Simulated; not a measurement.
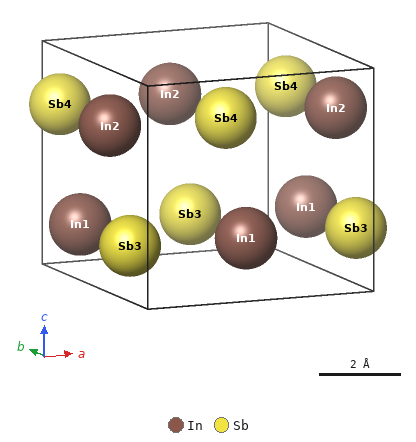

*The input geometry (spheres-only view of the cell 2 times as large as that of the calculation, set on its symmetry axes, seen slightly off an axis; atoms are numbered from 1 in the order of the input).*

Single-point calculation of InSb

System: InSb (Cmcm, 4 atoms in the cell).
Method: DFT, PBE, plane waves, PAW, no spin polarisation.

The structure derives from a Materials Project entry. Figures and captions count atoms from 1; the log counts them from 0 in places.

The input
```yaml
crystal:
  lattice:
    - [3.048423863, -3.3166888304, 0.0]
    - [3.048423863, 3.3166888304, 0.0]
    - [0.0, 0.0, 5.630870667]
  atoms:
    - { symbol: In, position: [0.3599918015, 0.6400081985, 0.25] }
    - { symbol: In, position: [0.6400081985, 0.3599918015, 0.75] }
    - { symbol: Sb, position: [0.8315763653, 0.1684236347, 0.25] }
    - { symbol: Sb, position: [0.1684236347, 0.8315763653, 0.75] }
kpoints:
  mp_grid: { grid: [10, 10, 8], shift: [0.5, 0.5, 0.5] }
hamiltonian:
  xc: pbe
  pseudopotentials: { kind: paw, source: dft }
scf:
  occupations: { method: gaussian, width: 0.1 }
  mixing: { preconditioner: kerker }
output:
  forces: true
  eigenvalues: true
  stress: true
```

Run on 2 threads of Arm Neoverse V1, 24 GiB of memory available, shared host.

Command:
```bash
dft run input.yaml --threads 2 --pin off --max-ram 5120MiB --backend cpu --events-out ev --progress --plain --runs-dir out
```

What the program printed
```
Engine: dft, aarch64-unknown-linux-gnu
Pseudopotentials: kind: paw
Pseudopotential: In, paw, valence charge 21, recommended cutoff 710 eV (normal), In.paw
Pseudopotential: Sb, paw, valence charge 21, recommended cutoff 460 eV (normal), Sb.paw
Functional definition: PBE
  parameter kappa = 0.804
  parameter beta = 0.06672455060314922
  exchange = pbe_x(kappa = kappa, mu = beta*pi^2/3)
  correlation = pbe_c(beta = beta)
Crystal: 4 atoms, lattice volume = 113.864 Å³
Basis set: ecut = 710 eV, 4879 PW (Γ), exchange–correlation on 80×80×100 points (8 copies of the dense FFT grid, shifted against one another)
Bands: 51, of which v1, the nominal top of the filled ones, is band 42 counted from 1 (41 counted from 0)
Symmetry: 8 space group operations
Space group: Cmcm (ITA 63), of the structure as read, at distance tolerance 4.8e-5 Å
k-points: 120 of 800
Non-local potential: In, projectors of the file, l = 0: 3, l = 1: 3, l = 2: 2, l = 3: 2
Non-local potential: Sb, projectors of the file, l = 0: 2, l = 1: 4, l = 2: 3, l = 3: 2
PAW form: soft (Blöchl's): semilocal exchange-correlation on the pseudo side does not see the compensation charge
PAW one-centre angular grid: In, 590 points (default); XC on 64 Gauss nodes
PAW one-centre angular grid: Sb, 590 points (default); XC on 64 Gauss nodes
Initial density: superposition of atomic densities (chi_scale 0.1, normalization cell, long waves kept (reshape's long-wave potential 0.00 eV rms))
Initial wavefunctions: pseudopotential atomic-orbital guess
Functional: x = pbe(κ = 0.804, μ = 0.2195149727645171), c = pbe(β = 0.06672455060314922)
SCF iter   1: F=—  HF=-36451.754092 eV  |F-HF|=—  |Δ(HF+E_count)|=         —  Δρ=2.53e-2  dr2=9.06e-1  ethr=3.10e-3  ⟨swp⟩=6.5  Hψ=21915  notcnv=0  defer=14
SCF iter   2: F=—  HF=-36451.549466 eV  |F-HF|=—  |Δ(HF+E_count)|=   2.05e-1  Δρ=1.23e-2  dr2=2.80e-1  ethr=1.08e-3  ⟨swp⟩=3.0  Hψ=11063  notcnv=0  defer=340
SCF iter   3: F=—  HF=-36451.476785 eV  |F-HF|=—  |Δ(HF+E_count)|=   7.27e-2  Δρ=4.34e-3  dr2=3.24e-2  ethr=3.34e-4  ⟨swp⟩=2.4  Hψ=8325  notcnv=0  defer=340
SCF iter   4: F=—  HF=-36451.468438 eV  |F-HF|=—  |Δ(HF+E_count)|=   8.35e-3  Δρ=1.29e-3  dr2=1.16e-3  ethr=3.86e-5  ⟨swp⟩=2.0  Hψ=9875  notcnv=0  defer=340
SCF iter   5: F=—  HF=-36451.468442 eV  |F-HF|=—  |Δ(HF+E_count)|=   3.47e-6  Δρ=5.51e-4  dr2=3.76e-4  ethr=1.38e-6  ⟨swp⟩=2.2  Hψ=9344  notcnv=0  defer=340
SCF iter   6: F=—  HF=-36451.468437 eV  |F-HF|=—  |Δ(HF+E_count)|=   4.52e-6  Δρ=2.31e-4  dr2=4.20e-5  ethr=4.47e-7  ⟨swp⟩=2.0  Hψ=6692  notcnv=0  defer=340
SCF iter   7: F=—  HF=-36451.468121 eV  |F-HF|=—  |Δ(HF+E_count)|=   3.16e-4  Δρ=2.34e-5  dr2=7.53e-7  ethr=5.00e-8  ⟨swp⟩=2.4  Hψ=8924  notcnv=0  defer=340
SCF iter   8: F=-36451.468122 eV  HF=-36451.468122 eV  |F-HF|=2.50e-8  |Δ(HF+E_count)|=   9.05e-8  Δρ=8.05e-6  dr2=9.41e-8  ethr=1.19e-10  ⟨swp⟩=11.7  Hψ=30175  notcnv=0
SCF 1 converged in 8 iterations: F = -36451.468122 eV  dr2 = 9.41e-8
  greatest PAW one-centre occupation: 1.000 electrons in one spin orbital (limit 2), on the Sb atom at site 3 (counted from 0), in its partial waves of l = 1
SCF converged after 8 iterations
Free energy (F): -36451.468122 eV
Harris-Foulkes:  -36451.468122 eV  (|F-HF|=2.50e-8)
Internal energy: -36451.459206 eV  (E = F + TS)
E sigma→0 (E₀):  -36451.463664 eV
Entropy (-TS):   -0.008916 eV (-2.229 meV/atom)
Fermi energy:    11.501031 eV
--- Per-component energies (eV) ---
  E_band       = -2483.927323
  E_kinetic    = 2470.625907
  E_local      = -19024.069852  (includes V_loc(G=0)·N_el)
  E_nonlocal   = 2956.398764
  E_hartree    = 7440.126760
  E_xc         = -2255.601020
  E_vxc        = -936.730539  (∫ρ·V_xc dr)
  E_paw        = -16182.410879  (= ΣΔE_a)
  E_vpaw       = -2830.381200  (= ΣTr[D̂ρ^β])
  E_aug_tail   = 0.000223  (compensation charges beyond the density's cutoff)
  E_ewald      = -11856.529109
  E_smearing   = -0.008916  (= −TS)
  E_closure    = -0.000000  (closes the sum)
  Σ components = -36451.468122   (vs F -36451.468122, Δ=0.00e0)
--- Forces (eV/Å), atoms counted from 1 ---
  atom   1  In     0.00000000     0.01516955     0.00000000
  atom   2  In     0.00000000    -0.01516955     0.00000000
  atom   3  Sb     0.00000000    -0.03560236     0.00000000
  atom   4  Sb     0.00000000     0.03560236     0.00000000
  max |Σ_I F_I| component: 0.00e0 eV/Å
--- Stress (GPa, compression-positive) ---
        0.222106       0.000000       0.000000
        0.000000      -0.085708       0.000000
        0.000000       0.000000       0.016505
  P = ⅓ Tr σ = 0.0510 GPa (0.510 kbar)
--- Band table (eV; the first three rows and the last of 120) ---
  k-point 0: bands = ["-103.9451", "-103.9450", "-85.4941", "-85.4940", "-85.4775", "-85.4774", "-85.4569", "-85.4569", "-62.4255", "-62.4247", "-62.4164", "-62.4143", "-62.4027", "-62.4026", "-17.3166", "-17.3142", "-17.3096", "-17.2923", "-17.2880", "-17.2877", "-17.2832", "-17.2776", "-17.2773", "-17.2742", "-3.1043", "-3.0712", "-3.0547", "-2.9975", "-2.9935", "-2.9871", "-2.9720", "-2.9646", "-2.9438", "-2.9220", "0.4612", "3.3488", "7.1649", "7.9070", "8.0227", "9.6640", "10.4662", "11.3308", "11.8443", "12.4019", "14.9803", "15.0333", "15.5875", "16.9638", "17.2602", "17.6711", "17.9272"]
  k-point 1: bands = ["-103.9451", "-103.9450", "-85.4941", "-85.4940", "-85.4775", "-85.4774", "-85.4569", "-85.4569", "-62.4255", "-62.4248", "-62.4162", "-62.4144", "-62.4027", "-62.4026", "-17.3175", "-17.3114", "-17.3106", "-17.2942", "-17.2884", "-17.2880", "-17.2821", "-17.2778", "-17.2767", "-17.2742", "-3.1261", "-3.0652", "-3.0371", "-3.0031", "-3.0007", "-2.9847", "-2.9750", "-2.9573", "-2.9392", "-2.9150", "0.5986", "2.9614", "7.0304", "7.9951", "8.8978", "9.8234", "10.0653", "10.7435", "11.2777", "13.4373", "14.9849", "15.5602", "15.7926", "16.4103", "17.1013", "17.5622", "17.6404"]
  k-point 2: bands = ["-103.9451", "-103.9450", "-85.4941", "-85.4940", "-85.4775", "-85.4774", "-85.4569", "-85.4569", "-62.4254", "-62.4249", "-62.4159", "-62.4147", "-62.4027", "-62.4026", "-17.3173", "-17.3122", "-17.3080", "-17.2971", "-17.2888", "-17.2885", "-17.2808", "-17.2781", "-17.2758", "-17.2742", "-3.1333", "-3.0847", "-3.0165", "-3.0102", "-3.0084", "-2.9856", "-2.9630", "-2.9452", "-2.9349", "-2.9114", "0.8719", "2.3848", "7.1565", "8.0674", "9.4992", "9.6292", "10.3941", "10.5173", "10.7280", "14.0970", "14.9065", "15.6628", "16.0649", "16.1487", "16.5201", "17.2927", "17.8963"]
  k-point 119: bands = ["-103.9450", "-103.9450", "-85.4941", "-85.4941", "-85.4775", "-85.4775", "-85.4569", "-85.4569", "-62.4253", "-62.4251", "-62.4155", "-62.4151", "-62.4027", "-62.4026", "-17.3158", "-17.3139", "-17.3033", "-17.2997", "-17.2895", "-17.2873", "-17.2815", "-17.2804", "-17.2724", "-17.2718", "-3.1062", "-3.0861", "-3.0741", "-3.0567", "-2.9883", "-2.9746", "-2.9432", "-2.9400", "-2.9390", "-2.9246", "2.8391", "2.9221", "6.2189", "6.5093", "7.4716", "7.8783", "7.8878", "8.4146", "13.6805", "13.9834", "15.6698", "16.7335", "17.9100", "18.0817", "18.5953", "18.7082", "19.0447"]
```

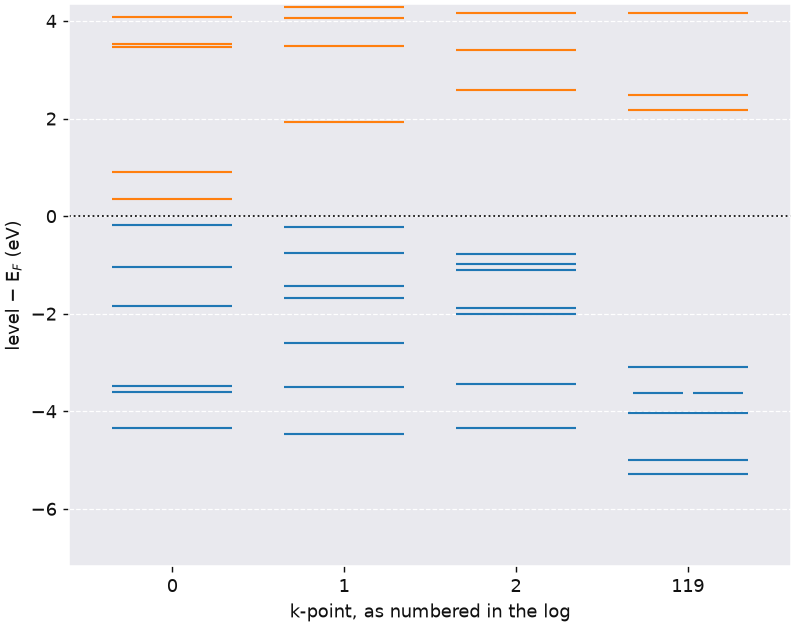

*Kohn–Sham levels near the Fermi level (dotted) at the few k-points that the log prints; levels within 0.02 eV of each other stand side by side.*

The system is metallic on the full mesh.

Key numbers

```json
{"quantity": "outcome", "value": "converged"}
{"quantity": "space group (tolerance 0.01 Å)", "value": "Cmcm (63)"}
{"quantity": "electrons treated", "value": "84"}
{"quantity": "free energy", "value": "−36451.4681 eV"}
{"quantity": "Fermi energy", "value": "11.501 eV"}
{"quantity": "gap on the k-point mesh", "value": "none (metallic)"}
{"quantity": "pressure", "value": "0.05 GPa"}
{"quantity": "largest force (length of the vector)", "value": "0.036 eV/Å"}
{"quantity": "wall time", "value": "36 s (CPU time 71 s)"}
{"quantity": "peak memory", "value": "1.2 GiB"}
```

Remarks

Settings chosen away from the usual ones: scf.mixing.preconditioner set to kerker; kpoints.mp_grid.shift set to [0.5, 0.5, 0.5]; hamiltonian.pseudopotentials set to {"kind": "paw", "source": "dft"}; basis.ecutwfc removed.
